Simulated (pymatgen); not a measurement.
# Which substance is it?

The powder pattern below belongs to one of these crystals of the zinc blende type: InSb (a = 6.48 Å), GaSb (a = 6.10 Å), ZnS (a = 5.41 Å) or InP (a = 5.87 Å). It was simulated for X-rays of 0.4138 Å. Which one?

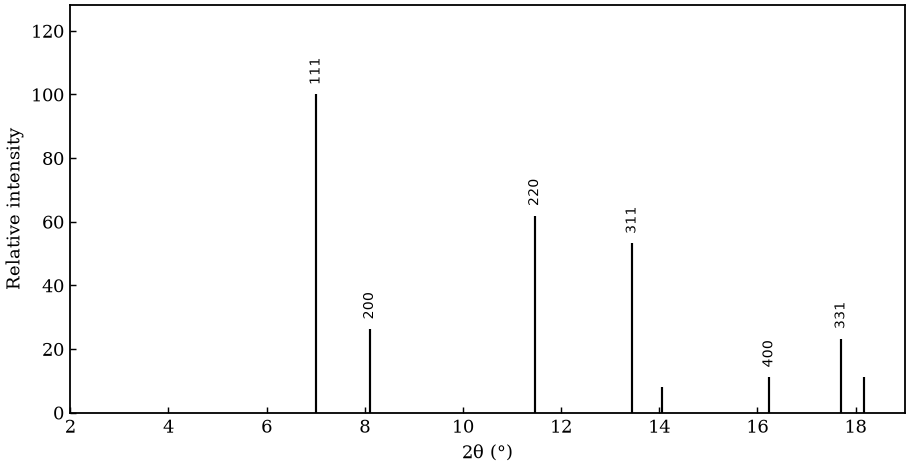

**Answer.** (331) stands at 2θ = 17.70°, so d = 0.4138 / (2 sin 8.850°) = 1.345 Å and a = d√19 = 5.86 Å. That is InP.

Cost of the run (pymatgen, X-ray powder pattern, InP): 1.5 s of wall time on 1 thread of Arm Neoverse V2, shared host.
